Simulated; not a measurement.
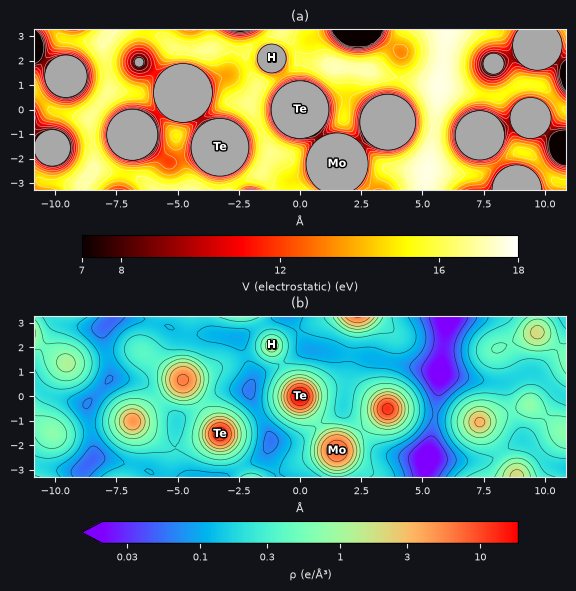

The picture shows: Te$_{6}$Mo$_{3}$H (distorted or defective cell). (a) electrostatic potential energy of an electron; (b) valence pseudo-density on the (111) plane of the calculation cell. Grey discs cover the atomic cores in the potential map.

Computed without spin polarisation; PAW files of the earlier set (soft_1).

Method: DFT PBEsol+D3(BJ), scalar-relativistic, plane waves, PAW.

In a PAW calculation such maps are meaningful between the atoms, not at the nuclei.

Q: What do the fields say about this system?

A:
- The section cuts through Te, Mo and H sites.
- Atoms just off the plane (Te, 0.3 Å away and Mo, 0.4 Å away) can leave unmarked features too.
- Te–H (2.39 Å): ρ is about 0.37 e/Å³ halfway.
- Te–Mo (2.69 Å): ρ is about 0.46 e/Å³ halfway.
- Between the atoms the lowest density in this plane is 0.01 e/Å³.
- Outside the cores the potential energy rises away from the atoms and is highest about 2.6 Å from the nearest atoms; its zero is arbitrary.

Q: Does the calculation make it a metal, or give it a gap?

A: It is metallic or semimetallic at this level of theory: no gap opens.

The PBEsol+D3(BJ) single point behind this (10 atoms in its input) took 12 s on 4 threads of AMD EPYC 9R45 (Zen 5), with a peak memory of 1.1 GiB. Launch command: `dft run input.yaml --threads 4 --pin off --max-ram 8192MiB --backend cpu --events-out ev --progress --plain --runs-dir out`. The host was shared, and the program was a development build.
